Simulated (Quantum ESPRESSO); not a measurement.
## In K-edge XANES of InHO2 (Pmn2_1)

Aim: the near-edge shape at the In K edge of InHO2 (Pmn2_1), and what the core hole does to it.

Method: X-ray absorption near-edge structure, plane-wave PAW LDA, one-electron final states by a Lanczos continued fraction, in Quantum ESPRESSO 7.5.

### 1. The structure

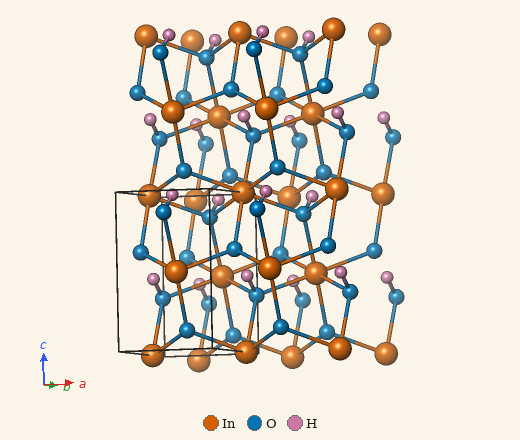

The starting structure, seen slightly off an axis (indium orange, oxygen blue, hydrogen pink). 2×2×2 cells are drawn. Some periodic images of atoms are drawn too.

### 2. The field without a hole

A plain self-consistent run shows whether there is a gap, which decides the set-up of the core-hole run.

Contents of scf.in:

```
&control
   calculation='scf', prefix='x', pseudo_dir='../pp', outdir='tmp', tprnfor=.true.
/
&system
   ibrav=0, nat=8, ntyp=4, nbnd=32
   ecutwfc=47, ecutrho=360
   occupations='smearing', smearing='mv', degauss=0.015
/
&electrons
   conv_thr=8.0e-08, electron_maxstep=120
   mixing_beta=0.5
/
ATOMIC_SPECIES
In3 1.0 In.lda-dn-kjpaw.UPF
In 1.0 In.lda-dn-kjpaw.UPF
O 1.0 O.lda-n-kjpaw.UPF
H 1.0 H.lda-n-kjpaw.UPF
CELL_PARAMETERS angstrom
  3.27000000 0.00000000 0.00000000
  0.00000000 4.56000000 0.00000000
  0.00000000 0.00000000 5.26000000
ATOMIC_POSITIONS crystal
In3  0.50000000 0.26438000 0.50000000
In   0.00000000 0.73562000 0.00000000
O    0.50000000 0.47800000 0.13800000
O    0.00000000 0.52200000 0.63800000
O    0.50000000 0.01800000 0.86400000
O    0.00000000 0.98200000 0.36400000
H    0.50000000 0.21300000 0.98000000
H    0.00000000 0.78700000 0.48000000
K_POINTS automatic
8 6 5 0 0 0
```

Contents of In.lda-dn-kjpaw.ld1.in:

```
&input
   title='In', zed=49., rel=1, iswitch=3, dft='PZ',
   config='[Kr] 5s2 5p1 4d10'
/
&inputp
   file_pseudopw='In.lda-dn-kjpaw.UPF', author='',
   lpaw=.true.,
   pseudotype=3,
   lloc=-1,
   rcloc=1.9,
   which_augfun='PSQ',
   rmatch_augfun_nc=.true.,
   nlcc=.true.,
   new_core_ps=.true.,
   rcore=1.2,
   tm=.true.,
   lgipaw_reconstruction=.true., use_paw_as_gipaw=.true.
/
6
5S  1  0  2.00  0.00  1.80  2.00  0.0
5S  1  0  0.00  3.00  1.80  2.00  0.0
5P  2  1  1.00  0.00  1.90  2.50  0.0
5P  2  1  0.00  6.00  1.90  2.50  0.0
4D  3  2 10.00  0.00  1.40  1.70  0.0
4D  3  2  0.00  5.00  1.40  1.70  0.0
```

Contents of O.lda-n-kjpaw.ld1.in:

```
&input
   title='O', zed=8., rel=1, iswitch=3, dft='PZ',
   config='[He] 2s2 2p4'
/
&inputp
   file_pseudopw='O.lda-n-kjpaw.UPF', author='',
   lpaw=.true.,
   pseudotype=3,
   lloc=-1,
   rcloc=1.1,
   which_augfun='PSQ',
   rmatch_augfun_nc=.true.,
   nlcc=.true.,
   new_core_ps=.true.,
   rcore=0.7,
   tm=.true.,
   lgipaw_reconstruction=.true., use_paw_as_gipaw=.true.
/
4
2S  1  0  2.00  0.00  1.00  1.30  0.0
2S  1  0  0.00  1.00  1.00  1.30  0.0
2P  2  1  4.00  0.00  0.90  1.35  0.0
2P  2  1  0.00  0.05  0.90  1.35  0.0
```

Contents of H.lda-n-kjpaw.ld1.in:

```
&input
   title='H', zed=1., rel=1, iswitch=3, dft='PZ',
   config='1s1 2p-2'
/
&inputp
   file_pseudopw='H.lda-n-kjpaw.UPF', author='',
   lpaw=.true.,
   pseudotype=3,
   lloc=1,
   which_augfun='PSQ',
   rmatch_augfun_nc=.true.,
   tm=.true.,
   lgipaw_reconstruction=.true., use_paw_as_gipaw=.true.
/
3
1S  1  0  1.00  0.00  0.80  1.00  0.0
1S  1  0  0.00  0.05  0.80  1.00  0.0
2P  2  1 -1.00  0.05  0.75  0.75  0.0
```

Run with:

```sh
$ OMP_NUM_THREADS=1 mpirun --oversubscribe --bind-to none -np 4 pw.x -nk 4 -in scf.in > scf.out
```

What it wrote:

```text
     [... banner and references ...]
using ibrav=0 with symmetry is DISCOURAGED, use correct ibrav instead

     G-vector sticks info
     --------------------

     Using Slab Decomposition

     bravais-lattice index     =            0
     lattice parameter (alat)  =       6.1794  a.u.
     unit-cell volume          =     529.2915 (a.u.)^3
     number of atoms/cell      =            8
     number of atomic types    =            4
     number of electrons       =        52.00
     number of Kohn-Sham states=           32
     kinetic-energy cutoff     =      47.0000  Ry
     charge density cutoff     =     360.0000  Ry
     scf convergence threshold =      8.0E-08
     mixing beta               =       0.5000
     number of iterations used =            8  plain     mixing
     Exchange-correlation= SLA  PZ   NOGX NOGC
                           (   1   1   0   0   0   0   0)

     celldm(1)=   6.179404  celldm(2)=   0.000000  celldm(3)=   0.000000
     celldm(4)=   0.000000  celldm(5)=   0.000000  celldm(6)=   0.000000

     crystal axes: (cart. coord. in units of alat)
               a(1) = (   1.000000   0.000000   0.000000 )
               a(2) = (   0.000000   1.394495   0.000000 )
               a(3) = (   0.000000   0.000000   1.608563 )

     reciprocal axes: (cart. coord. in units 2 pi/alat)
               b(1) = (  1.000000  0.000000  0.000000 )
               b(2) = (  0.000000  0.717105  0.000000 )
               b(3) = (  0.000000  0.000000  0.621673 )

     PseudoPot. #1 for In:     Pseudo is Projector augmented-wave + core cor, Zval = 13.0

     PseudoPot. #2 for In:     Pseudo is Projector augmented-wave + core cor, Zval = 13.0

     ../pp/O.lda-n-kjpaw.UPF
     Pseudo is Projector augmented-wave + core cor, Zval =  6.0
     Shape of augmentation charge: PSQ
     Using radial grid of 1095 points,  4 beta functions with:
                l(1) =   0
                l(2) =   0
                l(3) =   1
                l(4) =   1
     Q(r) pseudized with 0 coefficients

     ../pp/H.lda-n-kjpaw.UPF
     Pseudo is Projector augmented-wave, Zval =  1.0
     Shape of augmentation charge: PSQ
     Using radial grid of  929 points,  2 beta functions with:
                l(1) =   0
                l(2) =   0
     Q(r) pseudized with 0 coefficients

     atomic species   valence    mass     pseudopotential
     In3              13.00     1.00000     In( 1.00)
     In               13.00     1.00000     In( 1.00)
     O                 6.00     1.00000     O ( 1.00)
     H                 1.00     1.00000     H ( 1.00)

      2 Sym. Ops. (no inversion) found

   Cartesian axes

     site n.     atom                  positions (alat units)
         1        In3    tau(   1) = (   0.5000000   0.3686767   0.8042813  )
         2        In     tau(   2) = (   0.0000000   1.0258187   0.0000000  )
         3        O      tau(   3) = (   0.5000000   0.6665688   0.2219817  )
         4        O      tau(   4) = (   0.0000000   0.7279266   1.0262630  )
         5        O      tau(   5) = (   0.5000000   0.0251009   1.3897982  )
         6        O      tau(   6) = (   0.0000000   1.3693945   0.5855168  )
         7        H      tau(   7) = (   0.5000000   0.2970275   1.5763914  )
         8        H      tau(   8) = (   0.0000000   1.0974679   0.7721101  )

     number of k points=    80  Marzari-Vanderbilt smearing, width (Ry)=  0.0150
                       cart. coord. in units 2pi/alat
        k(    1) = (   0.0000000   0.0000000   0.0000000), wk =   0.0083333
        k(    2) = (   0.0000000   0.0000000   0.1243346), wk =   0.0166667
        k(    3) = (   0.0000000   0.0000000   0.2486692), wk =   0.0166667
        k(    4) = (   0.0000000   0.1195175   0.0000000), wk =   0.0166667
        k(    5) = (   0.0000000   0.1195175   0.1243346), wk =   0.0166667
[...]
starting charge      51.9945, renormalised to      52.0000
     Starting wfcs are   36 randomized atomic wfcs
     Checking if some PAW data can be deallocated...

     per-process dynamical memory:    79.6 Mb

     Self-consistent Calculation

     iteration #  1     ecut=    47.00 Ry     beta= 0.50
     Davidson diagonalization with overlap
     ethr =  1.00E-02,  avg # of iterations =  3.1

     total energy              =    -965.54623554 Ry
     estimated scf accuracy    <       1.57903746 Ry

     iteration #  2     ecut=    47.00 Ry     beta= 0.50
     Davidson diagonalization with overlap
     ethr =  3.04E-03,  avg # of iterations =  3.4

     total energy              =    -966.11001580 Ry
     estimated scf accuracy    <       0.31140793 Ry

     iteration #  3     ecut=    47.00 Ry     beta= 0.50
     Davidson diagonalization with overlap
     ethr =  5.99E-04,  avg # of iterations =  2.0

     total energy              =    -966.15879836 Ry
     estimated scf accuracy    <       0.03228633 Ry

     iteration #  4     ecut=    47.00 Ry     beta= 0.50
     Davidson diagonalization with overlap
     c_bands:  1 eigenvalues not converged
     c_bands:  1 eigenvalues not converged
     ethr =  6.21E-05,  avg # of iterations =  9.7

     total energy              =    -966.17062225 Ry
     estimated scf accuracy    <       0.00435315 Ry

     iteration #  5     ecut=    47.00 Ry     beta= 0.50
     Davidson diagonalization with overlap
     c_bands:  1 eigenvalues not converged
     ethr =  8.37E-06,  avg # of iterations =  8.2

     total energy              =    -966.17103811 Ry
     estimated scf accuracy    <       0.00184823 Ry

[...]
total energy              =    -966.17103402 Ry
[...]
total energy              =    -966.17118946 Ry
[...]
total energy              =    -966.17120406 Ry
[...]
iteration #  9     ecut=    47.00 Ry     beta= 0.50
     Davidson diagonalization with overlap
     ethr =  8.84E-08,  avg # of iterations =  4.2

     total energy              =    -966.17123011 Ry
     estimated scf accuracy    <       0.00000352 Ry

     iteration # 10     ecut=    47.00 Ry     beta= 0.50
     Davidson diagonalization with overlap
     ethr =  6.77E-09,  avg # of iterations =  2.1

     total energy              =    -966.17123040 Ry
     estimated scf accuracy    <       0.00000050 Ry

     iteration # 11     ecut=    47.00 Ry     beta= 0.50
     Davidson diagonalization with overlap
     ethr =  9.69E-10,  avg # of iterations =  4.0

     End of self-consistent calculation

          k = 0.0000 0.0000 0.0000 (  2903 PWs)   bands (ev):

   -10.9810 -10.2891  -8.6070  -8.5715  -5.0216  -4.7733  -4.6984  -4.6972
    -4.6836  -4.4757  -4.3818  -4.3753  -4.3293  -3.6100   1.1338   2.3510
     2.7954   3.6605   4.7818   4.9893   6.1346   6.6989   6.9365   7.2835
     7.2840   7.3030   9.3248  14.1584  14.3169  15.4402  18.2454  18.6768

     [... bands of 79 further k-points ...]

     the Fermi energy is     8.4085 ev

!    total energy              =    -966.17123062 Ry
     total all-electron energy =    -24107.272982 Ry
     estimated scf accuracy    <       0.00000006 Ry
     smearing contrib. (-TS)   =       0.00000000 Ry
     internal energy E=F+TS    =    -966.17123062 Ry

     The total energy is F=E-TS. E is the sum of the following terms:
     one-electron contribution =     -90.45886699 Ry
     hartree contribution      =      90.20551560 Ry
     xc contribution           =    -122.16775295 Ry
     ewald contribution        =    -282.83624125 Ry
     one-center paw contrib.   =    -560.91388502 Ry

     convergence has been achieved in  11 iterations

     Forces acting on atoms (cartesian axes, Ry/au):

     atom    1 type  1   force =     0.00000000    0.00557841   -0.00099643
     atom    2 type  2   force =     0.00000000   -0.00556809   -0.00100757
     atom    3 type  3   force =     0.00000000   -0.00850660   -0.00789840
     atom    4 type  3   force =     0.00000000    0.00850465   -0.00789667
     atom    5 type  3   force =     0.00000000    0.01387991    0.00434609
     atom    6 type  3   force =     0.00000000   -0.01388425    0.00434573
     atom    7 type  4   force =     0.00000000   -0.00247051    0.00455312
     atom    8 type  4   force =     0.00000000    0.00246648    0.00455414

     Total force =     0.028468     Total SCF correction =     0.000186

     XML data file, charge density, pseudopotentials, collected wavefunctions

=------------------------------------------------------------------------------=
   JOB DONE.
=------------------------------------------------------------------------------=
```

It took 34 s on 4 MPI ranks of Intel Xeon Platinum 8488C (Sapphire Rapids), shared host; peak memory 0.16 GiB; 2.3 min of CPU time.

Absorbing atoms carry a label of their own (element plus a letter or digit), as the spectrum program needs them as separate species.

The mesh shows a gap of 2.02 eV, so the hole is first treated in a charged cell, without the excited electron.

### 3. Spectrum without a core hole, In atom 1

This cheap baseline ignores the attraction of the hole: it shows the absorber's empty states as they are in the ground state.

The absorber has 3 O at 2.14 Å, 2 O at 2.20 Å and 1 O at 2.22 Å (distorted octahedral, site symmetry m).

Contents of xspectra.in:

```
&input_xspectra
   calculation='xanes_dipole', edge='K'
   prefix='x', outdir='tmp', xiabs=1, xe0=8.3139
   xonly_plot=.false., x_save_file='xanes.sav'
   xniter=3000, xcheck_conv=20, xerror=0.005
   xcoordcrys=.false., xepsilon(1)=1, xepsilon(2)=0, xepsilon(3)=0
/
&plot
   xnepoint=501, xemin=-10, xemax=70, terminator=.true., cut_occ_states=.true.
   xgamma=0.4
/
&pseudos
   filecore='../In.wfc'
/
&cut_occ
   cut_desmooth=0.1, cut_stepl=0.05, cut_stepu=0.05, cut_ierror=1e-5
/
6 4 4 0 0 0
```

Run with:

```sh
$ OMP_NUM_THREADS=1 mpirun --oversubscribe --bind-to none -np 4 xspectra.x -nk 4 -in xspectra.in > xspectra.out
```

What it wrote:

```text
     [... banner and references ...]
Reading input_file

     calculation: xanes_dipole

     xepsilon  [cartesian coordinates]:   1.000000   0.000000   0.000000

     xonly_plot: FALSE
        => complete calculation: Lanczos + spectrum plot

     filecore (core-wavefunction file): ../In.wfc

     main plot parameters:
        cut_occ_states: TRUE
        gamma_mode:  constant
        -> using xgamma [eV]:  0.40
        xemin [eV]: -10.00
        xemax [eV]:  70.00
        xnepoint:  501
        xe0 [eV]:   8.313900 (energy zero read in input file)

[...]
x_save_file name:
     ->  xanes.sav
     x_save_file version:  2

     ... End STEP 1 ...

     ... Begin STEP 2 ...

     The spectrum is calculated using the following parameters:
        xe0 [eV]:    8.3139
        the occupied states are elimintate from the spectrum
        xemin [eV]: -10.00
        xemax [eV]:  70.00
        xnepoint:  501
        constant broadening parameter [eV]:    0.400
        Core level energy [eV]: -0.2794E+05
         (from electron binding energy of neutral atoms in X-ray data booklet)

     Cross-section successfully written in xanes.dat

     ... End STEP 2 ...

                                END JOB XSpectra
```

The job ended after 76 s (4 MPI ranks; peak memory 0.12 GiB; 5 min of CPU time).

The core hole lives too briefly for so narrow a line (tabulated full width 7.9 eV). The run keeps xgamma small, and the tables are broadened afterwards: Lorentzian half width 3.96 eV (not a setting of the program: the run's 0.4 eV curve was folded afterwards with a further Lorentzian).

The In K spectrum, In atom 1, no core hole (energy from the lowest empty level; intensity scaled to a mean of 1 over the first 20 eV; folded afterwards to Lorentzian half width 3.96 eV; the points at xe0, where the cut of filled states can leave a spike, are interpolated; polarised curves are means over the symmetry-equivalent atoms):

```tsv
E (eV)	isotropic	ε ∥ x	ε ∥ y	ε ∥ z
-2.0	0.23	0.21	0.24	0.23
-0.5	0.29	0.27	0.30	0.29
1.0	0.37	0.34	0.39	0.37
2.5	0.49	0.44	0.53	0.49
4.0	0.65	0.59	0.71	0.66
5.5	0.85	0.78	0.91	0.87
7.0	1.07	1.01	1.10	1.09
8.5	1.26	1.26	1.24	1.27
10.0	1.37	1.45	1.33	1.34
11.5	1.39	1.51	1.33	1.32
13.0	1.31	1.40	1.26	1.28
14.5	1.21	1.24	1.16	1.22
16.0	1.12	1.11	1.08	1.16
17.5	1.05	1.03	1.03	1.10
19.0	1.01	1.00	0.99	1.04
20.5	0.98	0.99	0.96	0.98
22.0	0.95	0.97	0.96	0.93
23.5	0.94	0.96	0.96	0.90
25.0	0.93	0.95	0.96	0.89
26.5	0.93	0.94	0.96	0.89
28.0	0.91	0.91	0.95	0.88
29.5	0.88	0.86	0.92	0.88
31.0	0.86	0.82	0.89	0.87
```

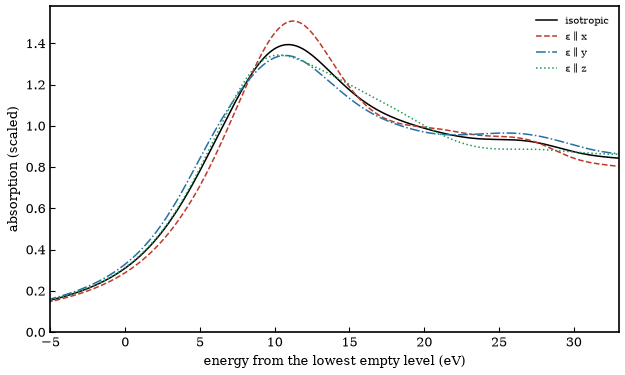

The In K edge, In atom 1, no core hole: main maxima at 10.9 eV.

Main maxima below 30 eV (height): 10.9 eV (1.39). A K edge sees empty p states on the absorber.

### 4. Reference energy of the supercell

The photon energy needs a difference of total energies, so the cell and mesh of the coming hole run are first run without a hole.

Contents of scf.in:

```
&control
   calculation='scf', prefix='x', pseudo_dir='../pp', outdir='tmp', tprnfor=.true.
/
&system
   ibrav=0, nat=16, ntyp=3, nbnd=56
   ecutwfc=47, ecutrho=360
   occupations='fixed'
/
&electrons
   conv_thr=1.6e-07, electron_maxstep=120
   mixing_beta=0.5
/
ATOMIC_SPECIES
In 1.0 In.lda-dn-kjpaw.UPF
O 1.0 O.lda-n-kjpaw.UPF
H 1.0 H.lda-n-kjpaw.UPF
CELL_PARAMETERS angstrom
  -3.27000000 4.56000000 0.00000000
  -3.27000000 -4.56000000 0.00000000
  3.27000000 0.00000000 5.26000000
ATOMIC_POSITIONS crystal
In   0.13219000 0.86781000 0.50000000
In   0.63219000 0.36781000 0.50000000
In   0.36781000 0.63219000 0.00000000
In   0.86781000 0.13219000 0.00000000
O    0.05800000 0.58000000 0.13800000
O    0.55800000 0.08000000 0.13800000
O    0.58000000 0.05800000 0.63800000
O    0.08000000 0.55800000 0.63800000
O    0.19100000 0.17300000 0.86400000
O    0.69100000 0.67300000 0.86400000
O    0.67300000 0.69100000 0.36400000
O    0.17300000 0.19100000 0.36400000
H    0.34650000 0.13350000 0.98000000
H    0.84650000 0.63350000 0.98000000
H    0.63350000 0.84650000 0.48000000
H    0.13350000 0.34650000 0.48000000
K_POINTS automatic
4 4 4 0 0 0
```

Run with:

```sh
$ OMP_NUM_THREADS=1 mpirun --oversubscribe --bind-to none -np 4 pw.x -nk 4 -in scf.in > scf.out
```

What it wrote:

```text
     [... banner and references ...]
[banner, memory and clock lines left out]
Found identity + ( -0.5000  0.5000  0.0000) symmetry
     This is a supercell, fractional translations are disabled
     using ibrav=0 with symmetry is DISCOURAGED, use correct ibrav instead

     G-vector sticks info

     bravais-lattice index     =            0
     lattice parameter (alat)  =      10.6038  a.u.
     unit-cell volume          =    1058.5831 (a.u.)^3
     number of atoms/cell      =           16
[...]
Forces acting on atoms (cartesian axes, Ry/au):

     atom    1 type  1   force =     0.00000058    0.00559398   -0.00098826
     atom    2 type  1   force =    -0.00000058    0.00559398   -0.00098826
     atom    3 type  1   force =     0.00000000   -0.00559452   -0.00098777
[...]
atom   15 type  3   force =    -0.00000000    0.00248035    0.00454179
     atom   16 type  3   force =     0.00000000    0.00248100    0.00454128

     Total force =     0.040297     Total SCF correction =     0.000041

     XML data file, charge density, pseudopotentials, collected wavefunctions
[key lines of the parts left out:]
!    total energy              =   -1932.34242585 Ry
convergence has been achieved in  16 iterations
```

Elapsed: 74 s, on 4 MPI ranks; peak memory 0.26 GiB.

Reference energy: -655992.316 eV with the cores included.

[end of part 1 of 4]

[Banner, clock and machine lines of the logs are left out without a mark of their own.]

[Logs are printed without paths, hosts, clocks, repeated set-up lines and the standing remarks that a program may print on its own settings, such as how far it seeks lower states.]

[Hosts, paths, dates, database ids (printed as entryN), source tags and the programs' standing remarks are cut or masked in the printed files.]

[Lists of maxima count a maximum above −3 eV only where it reaches 4 % of the highest in the window and stands out from its surroundings by 2 % of it (1.5 % where it reaches 55 %); shoulders and weaker maxima are passed over, and of the rest the first, up to two pre-edge ones and the few strongest are named.]
